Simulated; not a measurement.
# Magnetic order in a calculation of MnGa₂S₄

MnGa₂S₄ in the monoclinic space group Pm. Collinear spins, PBEsol+U. Red arrows stand for moments up, blue ones for moments down; the arrows' direction in space is only a way to draw them. Other atoms are drawn small. Thin lines mark a cell that repeats in the calculation.

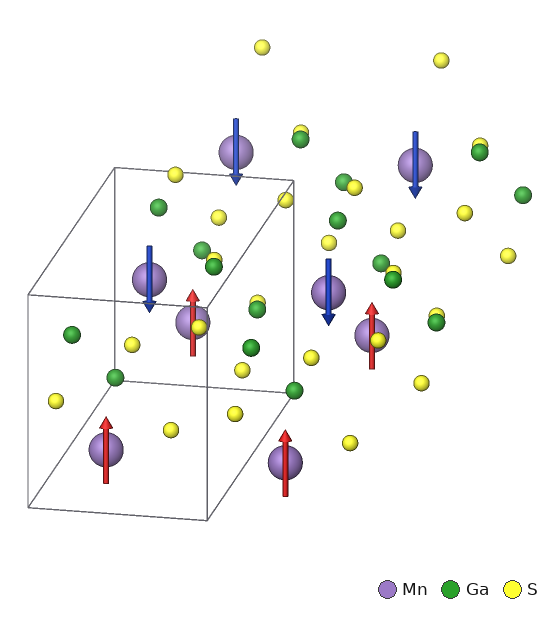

The Mn atoms carry 4.16 μB each, as the program attributes them to the atoms. Counted once each, as many moments point up as down, so the order is antiferromagnetic; the picture shows some atoms more than once. Seen from any one Mn atom, both Mn at 3.71 Å are antiparallel; both Mn at 6.24 Å are antiparallel; both Mn at 6.78 Å are parallel. Whether this order is the lowest in energy takes runs of other orders to tell.

Cost of the run (SCF, PBEsol+U, spin-polarised, MnGa2S4, 14 atoms, k-mesh 5×10×5, cutoff 420 eV): 65 s of wall time on 4 threads of Arm Neoverse V2, shared host.
